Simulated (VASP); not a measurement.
# MgS (Niningerite): which input changes matter

Aim: change the input of a sound run on MgS (Niningerite) piece by piece and see what each change does. All runs use PBE. The start is a cell from a database of measured crystal structures.

Calculated with VASP 6.6.1; PBE; plane waves and PAW (Mg, S).

## 1. Set-up

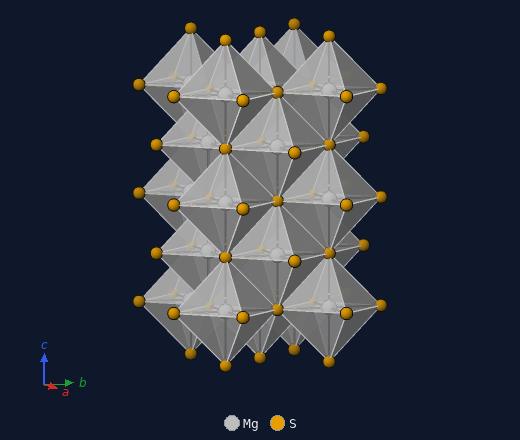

The starting structure, seen slightly off an axis (magnesium light grey, sulfur orange). 1×1×2 cells are drawn. This picture shows the conventional cell, with its axes. Some periodic images of atoms are drawn too.

## 2. Reference run

A single point gives energy, forces and stress at these settings. PBE, the usual starting point, adds the gradient of the density.

The input, INCAR:

```
SYSTEM = MgS
PREC = Accurate
ENCUT = 400
EDIFF = 1E-06
NELM = 100
ISMEAR = -1
SIGMA = 0.05
LREAL = .FALSE.
ALGO = Normal
GGA = PE
NBANDS = 10
LORBIT = 11
LWAVE = .FALSE.
LCHARG = .FALSE.
KPAR = 2
ISIF = 2
```

The input, POSCAR:

```
MgS
1.0
    0.0000000000      2.6016500000      2.6016500000
    2.6016500000      0.0000000000      2.6016500000
    2.6016500000      2.6016500000      0.0000000000
Mg S
1 1
Direct
    0.0000000000      0.0000000000      0.0000000000
    0.5000000000      0.5000000000      0.5000000000
```

The input, KPOINTS:

```
Automatic mesh
0
Gamma
6 6 6
0 0 0
```

PAW data sets: Mg and S (PBE family, release 64).

Launch:

```bash
mpirun -np 2 vasp_std
```

The log of the run:

```text
[banner, memory and clock lines left out]
running    2 mpi-ranks, on    1 nodes
 distrk:  each k-point on    1 cores,    2 groups
 distr:  one band on    1 cores,    1 groups

 POSCAR found type information on POSCAR MgS
 POSCAR found :  2 types and       2 ions
 LDA part: xc-table for (Slater+PW92), standard interpolation
 POSCAR, INCAR and KPOINTS ok, starting setup
 FFT: planning ... GRIDC
 FFT: planning ... GRID_SOFT
 FFT: planning ... GRID
 WAVECAR not read
 entering main loop
       N       E                     dE             d eps       ncg     rms          rms(c)
DAV:   1     0.196609575824E+02    0.19661E+02   -0.32170E+03   328   0.520E+02
DAV:   2    -0.766014370587E+01   -0.27321E+02   -0.24384E+02   422   0.968E+01
DAV:   3    -0.889787545724E+01   -0.12377E+01   -0.12364E+01   368   0.226E+01
DAV:   4    -0.890516432303E+01   -0.72889E-02   -0.72873E-02   394   0.214E+00
DAV:   5    -0.890522317966E+01   -0.58857E-04   -0.58856E-04   410   0.184E-01    0.440E+00
DAV:   6    -0.853920633587E+01    0.36602E+00   -0.82675E-01   336   0.385E+00    0.345E+00
DAV:   7    -0.849898004240E+01    0.40226E-01   -0.22567E-01   376   0.220E+00    0.229E+00
DAV:   8    -0.849912276756E+01   -0.14273E-03   -0.14837E-02   358   0.805E-01    0.100E+00
DAV:   9    -0.849884531354E+01    0.27745E-03   -0.79035E-04   366   0.177E-01    0.343E-01
DAV:  10    -0.849886605916E+01   -0.20746E-04   -0.23208E-04   362   0.754E-02    0.383E-02
DAV:  11    -0.849886272799E+01    0.33312E-05   -0.23699E-05   354   0.228E-02    0.207E-02
DAV:  12    -0.849886261236E+01    0.11563E-06   -0.65977E-07   182   0.550E-03
   1 F= -.84988626E+01 E0= -.84988626E+01  d E =-.153922E-10
```

It took 1.8 s on 2 MPI ranks of Intel Xeon 6975P-C (Granite Rapids), shared host; peak memory 0.23 GiB; 2.1 s of CPU time.

Lines that name or quote the potential files are left out of all logs, and their timing lines are given in words.

Parts of OUTCAR (step 2):

```text
ion  position               nearest neighbor table
   1  0.000  0.000  0.000-   2 2.60   2 2.60   2 2.60   2 2.60   2 2.60   2 2.60
   2  0.500  0.500  0.500-   1 2.60   1 2.60   1 2.60   1 2.60   1 2.60   1 2.60

  LATTYP: Found a face centered cubic cell.
 ALAT       =     5.2033000000

 Subroutine GETGRP returns: Found 48 space group operations
 (whereof 48 operations were pure point group operations)

The static configuration has the point symmetry O_h .

 Found     16 irreducible k-points:

   k-points           NKPTS =     16   k-points in BZ     NKDIM =     16   number of bands    NBANDS=     10

   dimension x,y,z NGX =    24 NGY =   24 NGZ =   24
   dimension x,y,z NGXF=    48 NGYF=   48 NGZF=   48

   ENCUT  =  400.0 eV  29.40 Ry    5.42 a.u.   6.00  6.00  6.00*2*pi/ulx,y,z

   NELECT =       8.0000    total number of electrons

 k-points in reciprocal lattice and weights: Automatic mesh
   0.00000000  0.00000000  0.00000000       0.005
   0.16666667  0.00000000  0.00000000       0.037
   0.33333333  0.00000000  0.00000000       0.037
   0.50000000  0.00000000  0.00000000       0.019
   0.16666667  0.16666667  0.00000000       0.028
   0.33333333  0.16666667  0.00000000       0.111
   0.50000000  0.16666667  0.00000000       0.111
  -0.33333333  0.16666667  0.00000000       0.111
  -0.16666667  0.16666667  0.00000000       0.056
[...]
-0.33333333  0.33333333  0.16666667       0.111
  -0.33333333  0.50000000  0.16666667       0.056

 average (electrostatic) potential at core
       1 -36.8974       2 -86.1243

 E-fermi :   4.8120

 k-point     1 :       0.0000    0.0000    0.0000
  band No.  band energies     occupation
      1      -8.9392      2.00000
      2       3.7283      2.00000
      3       3.7283      2.00000
      4       3.7283      2.00000
      5       7.4372      0.00000
      6      11.6812      0.00000
      7      11.6812      0.00000
      8      11.6812      0.00000
      9      14.0767      0.00000
    ...

 k-point     2 :       0.1667    0.0000    0.0000
  band No.  band energies     occupation
      1      -8.6755      2.00000
      2       2.0997      2.00000
      3       3.5596      2.00000
      4       3.5596      2.00000
      5       8.5358      0.00000
      6      11.3846      0.00000
      7      11.9421      0.00000
      8      11.9421      0.00000
      9      13.3757      0.00000
    ...

 k-point     3 :       0.3333    0.0000    0.0000
  band No.  band energies     occupation
      1      -8.0394      2.00000
      2      -0.1119      2.00000
      3       3.2676      2.00000
      4       3.2676      2.00000
      5       8.5102      0.00000
      6      11.0660      0.00000
      7      11.0660      0.00000
      8      13.0729      0.00000
      9      15.2414      0.00000
    ...

  Total        0.1985444      0.1985444      0.1985444      0.0000000      0.0000000      0.0000000
  in kB        9.0321597      9.0321597      9.0321597      0.0000000      0.0000000      0.0000000
  external PRESSURE =       9.0321597 kB  Pullay stress =       0.0000000 kB

  energy-cutoff  :      400.00
  volume of cell :       35.22
      direct lattice vectors                 reciprocal lattice vectors
     0.000000000  2.601650000  2.601650000    -0.192185728  0.192185728  0.192185728
     2.601650000  0.000000000  2.601650000     0.192185728 -0.192185728  0.192185728
     2.601650000  2.601650000  0.000000000     0.192185728  0.192185728 -0.192185728

 POSITION                                       TOTAL-FORCE (eV/Angst)
 -----------------------------------------------------------------------------------
      0.00000      0.00000      0.00000         0.000000      0.000000      0.000000
      2.60165      2.60165      2.60165        -0.000000     -0.000000      0.000000
 -----------------------------------------------------------------------------------
    total drift:                               -0.000000     -0.000000      0.000000

  FREE ENERGIE OF THE ION-ELECTRON SYSTEM (eV)
  ---------------------------------------------------
  free  energy   TOTEN  =        -8.4988626124 eV

  energy  without entropy=       -8.4988626123  energy(sigma->0) =       -8.49886261

 total charge
# of ion       s       p       d       tot
------------------------------------------
    1        0.136   0.128   0.040   0.304
    2        1.314   2.503   0.000   3.817
--------------------------------------------------
tot          1.450   2.630   0.040   4.120

[... 3 further parts left out ...]
```

The gap is read on the k-mesh alone, so it is an upper bound where the band edges lie off the mesh.

Numbers from this step:

- SCF cycles: 12
- electrons: 8
- bands: 10
- irreducible k-points: 16
- symmetry operations: 48
- free energy (TOTEN): -8.499 eV
- Fermi energy: 4.812 eV
- pressure: 0.9032 GPa
- metallic: no
- valence top at k: 0, 0, 0
- conduction bottom at k: 0.5, 0.5, 0
- least direct gap at k: 0, 0, 0
- gap on the k-mesh: 2.773 eV
- least direct gap on the k-mesh: 3.709 eV

The pressure is 0.90 GPa and the largest force 0.000 eV/Å, so the cell is not at a minimum at these settings.

## 3. A single point (PBE), changed input

A single point gives energy, forces and stress at these settings. Some settings are moved from the usual, to see what they do.

The input, INCAR:

```
SYSTEM = MgS
PREC = Accurate
ENCUT = 600
EDIFF = 1E-06
NELM = 100
ISMEAR = -1
SIGMA = 0.05
LREAL = .FALSE.
ALGO = Fast
GGA = PE
NBANDS = 10
LORBIT = 11
LWAVE = .FALSE.
LCHARG = .FALSE.
KPAR = 2
ISIF = 2
MAXMIX = 5
```

POSCAR is that of step 2.

KPOINTS is that of step 2.

Launch:

```bash
mpirun -np 2 vasp_std
```

The log of the run:

```text
[... set-up lines as in an earlier step ...]
 entering main loop
       N       E                     dE             d eps       ncg     rms          rms(c)
DAV:   1     0.292313843557E+02    0.29231E+02   -0.39513E+03   320   0.742E+02
DAV:   2    -0.713483444383E+01   -0.36366E+02   -0.33618E+02   404   0.111E+02
DAV:   3    -0.889493880133E+01   -0.17601E+01   -0.17570E+01   388   0.275E+01
DAV:   4    -0.890651172773E+01   -0.11573E-01   -0.11571E-01   408   0.252E+00
DAV:   5    -0.890660530809E+01   -0.93580E-04   -0.93577E-04   394   0.213E-01    0.440E+00
RMM:   6    -0.853912824078E+01    0.36748E+00   -0.37324E-01   325   0.298E+00    0.350E+00
RMM:   7    -0.849999074424E+01    0.39137E-01   -0.18622E-01   332   0.225E+00    0.216E+00
RMM:   8    -0.850058398220E+01   -0.59324E-03   -0.15684E-02   342   0.908E-01    0.581E-01
RMM:   9    -0.849953879740E+01    0.10452E-02   -0.25310E-03   357   0.329E-01    0.215E-01
RMM:  10    -0.849957037602E+01   -0.31579E-04   -0.78665E-04   370   0.187E-01    0.984E-02
RMM:  11    -0.849957584035E+01   -0.54643E-05   -0.74739E-05   375   0.717E-02    0.525E-02
RMM:  12    -0.849957655589E+01   -0.71554E-06   -0.17835E-05   362   0.360E-02    0.558E-03
RMM:  13    -0.849957708935E+01   -0.53346E-06   -0.47486E-06   320   0.173E-02
   1 F= -.84995771E+01 E0= -.84995771E+01  d E =-.940054E-10
```

Elapsed: 3.2 s, on 2 MPI ranks; peak memory 0.29 GiB; 5 s of CPU time.

From OUTCAR (step 3):

```text
The static configuration has the point symmetry O_h .

 Found     16 irreducible k-points:

   dimension x,y,z NGX =    30 NGY =   30 NGZ =   30
   dimension x,y,z NGXF=    60 NGYF=   60 NGZF=   60

   ENCUT  =  600.0 eV  44.10 Ry    6.64 a.u.   7.35  7.35  7.35*2*pi/ulx,y,z

   NELECT =       8.0000    total number of electrons

 E-fermi :   4.7160

 k-point     1 :       0.0000    0.0000    0.0000
  band No.  band energies     occupation
      1      -8.9396      2.00000
      2       3.7270      2.00000
      3       3.7270      2.00000
      4       3.7270      2.00000
      5       7.4365      0.00000
      6      11.6801      0.00000
      7      11.6801      0.00000
      8      11.6801      0.00000
      9      14.0752      0.00000
    ...

 k-point     2 :       0.1667    0.0000    0.0000
  band No.  band energies     occupation
      1      -8.6760      2.00000
      2       2.0988      2.00000
      3       3.5584      2.00000
      4       3.5584      2.00000
      5       8.5350      0.00000
      6      11.3837      0.00000
      7      11.9411      0.00000
      8      11.9411      0.00000
      9      13.3748      0.00000
    ...

  Total        0.2014398      0.2014398      0.2014398      0.0000000      0.0000000     -0.0000000
  in kB        9.1638791      9.1638791      9.1638791      0.0000000      0.0000000     -0.0000000
  external PRESSURE =       9.1638791 kB  Pullay stress =       0.0000000 kB

  energy-cutoff  :      600.00
  volume of cell :       35.22
      direct lattice vectors                 reciprocal lattice vectors
     0.000000000  2.601650000  2.601650000    -0.192185728  0.192185728  0.192185728
     2.601650000  0.000000000  2.601650000     0.192185728 -0.192185728  0.192185728
     2.601650000  2.601650000  0.000000000     0.192185728  0.192185728 -0.192185728

 POSITION                                       TOTAL-FORCE (eV/Angst)
 -----------------------------------------------------------------------------------
      0.00000      0.00000      0.00000         0.000000     -0.000000      0.000000
      2.60165      2.60165      2.60165        -0.000000      0.000000     -0.000000
 -----------------------------------------------------------------------------------
    total drift:                               -0.000000     -0.000000      0.000000

  FREE ENERGIE OF THE ION-ELECTRON SYSTEM (eV)
  ---------------------------------------------------
  free  energy   TOTEN  =        -8.4995770894 eV

  energy  without entropy=       -8.4995770893  energy(sigma->0) =       -8.49957709

 total charge
# of ion       s       p       d       tot
------------------------------------------
    1        0.136   0.127   0.040   0.303
    2        1.313   2.504   0.000   3.817
--------------------------------------------------
tot          1.450   2.631   0.040   4.121

[... 5 parts as in an earlier step ...]

[... 5 further parts left out ...]
```

ALGO and MAXMIX act on the way to self-consistency or on speed; a fully converged result doesn't depend on them, though slow mixing can meet EDIFF with the stress still off.

This step gave:

| Property | Result |
| --- | --- |
| SCF cycles | 13 |
| free energy (TOTEN) | -8.500 eV |
| Fermi energy | 4.716 eV |
| pressure | 0.9164 GPa |
| gap on the k-mesh | 2.774 eV |

Against the reference run the energy at zero smearing moves by -0.36 meV an atom and the pressure by +0.01 GPa.

## 4. A single point (PBE), changed input, try 2

This step: PBE, DFT+U; plane waves and PAW (Mg, S) (VASP 6.6.1).

This run is made with a changed input; what comes of it follows.

The input, INCAR:

```
SYSTEM = MgS
PREC = Accurate
ENCUT = 400
EDIFF = 1E-06
NELM = 89
ISMEAR = -1
SIGMA = 0.05
LREAL = .FALSE.
ALGO = Normal
GGA = PE
NBANDS = 10
LORBIT = 11
LWAVE = .FALSE.
LCHARG = .FALSE.
KPAR = 2
ISIF = 2
LDAU = .TRUE.
LDAUTYPE = 2
LDAUL = 2 2 2 2 2
LDAUU = 4
```

POSCAR is that of step 3.

KPOINTS is that of step 3.

Launch:

```bash
mpirun -np 2 vasp_std
```

The log of the run:

```text
[banner, memory and clock lines left out]
running    2 mpi-ranks, on    1 nodes
[...]
|                                                                             |
|     EEEEEEE  RRRRRR   RRRRRR   OOOOOOO  RRRRRR      ###     ###     ###     |
|     E        R     R  R     R  O     O  R     R     ###     ###     ###     |
|     E        R     R  R     R  O     O  R     R     ###     ###     ###     |
|     EEEEE    RRRRRR   RRRRRR   O     O  RRRRRR       #       #       #      |
|     E        R   R    R   R    O     O  R   R                               |
|     E        R    R   R    R   O     O  R    R      ###     ###     ###     |
|     EEEEEEE  R     R  R     R  OOOOOOO  R     R     ###     ###     ###     |
|                                                                             |
|     Error reading item LDAUU from file INCAR.                               |
|     Error code was IERR= 5 ... .                                            |
|                                                                             |
|       ---->  I REFUSE TO CONTINUE WITH THIS SICK JOB ... BYE!!! <----       |
|                                                                             |

1
1
```

Elapsed: 2.6 s, on 2 MPI ranks.

The input was rejected at the start.

VASP's message: “Error reading item LDAUU from file INCAR. Error code was IERR= 5 ... .”. No number of this run is used.

The fault in the input: wrong count of Hubbard values (LDAU = true, LDAUTYPE = 2, LDAUL = "2 2 2 2 2" and LDAUU = "4"). LDAUL, LDAUU and LDAUJ need one entry a species.

## 5. A single point (PBE), changed input, try 3

This step: PBE; plane waves and PAW (Mg, S) (VASP 6.6.1).

A single point gives energy, forces and stress at these settings. Some settings are moved from the usual, to see what they do.

The input, INCAR:

```
SYSTEM = MgS
PREC = High
ENCUT = 350
EDIFF = 1E-06
NELM = 100
ISMEAR = -1
SIGMA = 0.05
LREAL = .FALSE.
ALGO = Normal
GGA = PE
NBANDS = 10
LORBIT = 11
LWAVE = .FALSE.
LCHARG = .FALSE.
KPAR = 2
ISIF = 2
```

POSCAR is that of step 4.

KPOINTS is that of step 4.

Launch:

```bash
mpirun -np 2 vasp_std
```

The log of the run:

```text
[... set-up lines as in an earlier step ...]
 entering main loop
       N       E                     dE             d eps       ncg     rms          rms(c)
DAV:   1     0.992978528533E+01    0.99298E+01   -0.31296E+03   368   0.466E+02
DAV:   2    -0.828517630543E+01   -0.18215E+02   -0.17592E+02   410   0.846E+01
DAV:   3    -0.890172559934E+01   -0.61655E+00   -0.61606E+00   378   0.161E+01
DAV:   4    -0.890507483507E+01   -0.33492E-02   -0.33491E-02   410   0.142E+00
DAV:   5    -0.890509839017E+01   -0.23555E-04   -0.23555E-04   400   0.110E-01    0.439E+00
DAV:   6    -0.853909411363E+01    0.36600E+00   -0.82838E-01   340   0.385E+00    0.344E+00
DAV:   7    -0.849886170458E+01    0.40232E-01   -0.22438E-01   374   0.219E+00    0.228E+00
DAV:   8    -0.849900846158E+01   -0.14676E-03   -0.14725E-02   360   0.803E-01    0.100E+00
DAV:   9    -0.849874073311E+01    0.26773E-03   -0.77612E-04   352   0.176E-01    0.340E-01
DAV:  10    -0.849876279111E+01   -0.22058E-04   -0.21976E-04   360   0.735E-02    0.366E-02
DAV:  11    -0.849875961897E+01    0.31721E-05   -0.23102E-05   378   0.224E-02    0.203E-02
DAV:  12    -0.849875949249E+01    0.12648E-06   -0.64640E-07   184   0.541E-03
   1 F= -.84987595E+01 E0= -.84987595E+01  d E =-.105583E-09
```

Run time: 1.4 s. Hardware: 2 MPI ranks; peak memory 0.22 GiB; 1.6 s of CPU time.

From OUTCAR (step 5):

```text
The static configuration has the point symmetry O_h .

 Found     16 irreducible k-points:

   dimension x,y,z NGX =    24 NGY =   24 NGZ =   24
   dimension x,y,z NGXF=    36 NGYF=   36 NGZF=   36

   ENCUT  =  350.0 eV  25.72 Ry    5.07 a.u.   5.61  5.61  5.61*2*pi/ulx,y,z

   NELECT =       8.0000    total number of electrons

 E-fermi :   4.7113

 k-point     1 :       0.0000    0.0000    0.0000
  band No.  band energies     occupation
      1      -8.9390      2.00000
      2       3.7284      2.00000
      3       3.7284      2.00000
      4       3.7284      2.00000
      5       7.4373      0.00000
      6      11.6823      0.00000
      7      11.6823      0.00000
      8      11.6823      0.00000
      9      14.0800      0.00000
    ...

 k-point     2 :       0.1667    0.0000    0.0000
  band No.  band energies     occupation
      1      -8.6754      2.00000
      2       2.0999      2.00000
      3       3.5597      2.00000
      4       3.5597      2.00000
      5       8.5360      0.00000
      6      11.3857      0.00000
      7      11.9435      0.00000
      8      11.9435      0.00000
      9      13.3780      0.00000
    ...

  Total        0.2014433      0.2014433      0.2014433      0.0000000      0.0000000     -0.0000000
  in kB        9.1640365      9.1640365      9.1640365      0.0000000      0.0000000     -0.0000000
  external PRESSURE =       9.1640365 kB  Pullay stress =       0.0000000 kB

  energy-cutoff  :      350.00
  volume of cell :       35.22
      direct lattice vectors                 reciprocal lattice vectors
     0.000000000  2.601650000  2.601650000    -0.192185728  0.192185728  0.192185728
     2.601650000  0.000000000  2.601650000     0.192185728 -0.192185728  0.192185728
     2.601650000  2.601650000  0.000000000     0.192185728  0.192185728 -0.192185728

 POSITION                                       TOTAL-FORCE (eV/Angst)
 -----------------------------------------------------------------------------------
      0.00000      0.00000      0.00000         0.000000      0.000000     -0.000000
      2.60165      2.60165      2.60165        -0.000000     -0.000000      0.000000
 -----------------------------------------------------------------------------------
    total drift:                               -0.000000     -0.000000     -0.000000

  FREE ENERGIE OF THE ION-ELECTRON SYSTEM (eV)
  ---------------------------------------------------
  free  energy   TOTEN  =        -8.4987594925 eV

  energy  without entropy=       -8.4987594924  energy(sigma->0) =       -8.49875949

 total charge
# of ion       s       p       d       tot
------------------------------------------
    1        0.136   0.128   0.040   0.304
    2        1.314   2.502   0.000   3.816
--------------------------------------------------
tot          1.450   2.630   0.040   4.120

[... 5 parts as in an earlier step ...]

[... 5 further parts left out ...]
```

The cutoff falls from 400 to 350 eV, which shrinks the basis; the stress suffers most (Pulay stress), and PAW energies need not rise evenly as the basis shrinks. PREC = High changes the FFT grids.

This step gave:

* SCF cycles: 12
* free energy (TOTEN): -8.499 eV
* Fermi energy: 4.711 eV

Against the reference run the energy at zero smearing moves by +0.05 meV an atom and the pressure by +0.01 GPa.

(Continued in part 2 of 3.)

[Lines on the potential files, build, host, timing and source positions are cut from VASP's logs without a mark.]

[Logs are printed without paths, hosts, clocks, repeated set-up lines and the standing remarks that a program may print on its own settings, such as how far it seeks lower states.]

[Hosts, paths, dates, database ids (printed as entryN), source tags and the programs' standing remarks are cut or masked in the printed files.]

[A measured line is paired with the nearest computed mode of its activity, which favours agreement.]

[In band tables of VASP the shares of atoms and orbitals are scaled to a sum of 1 inside the atoms' spheres.]
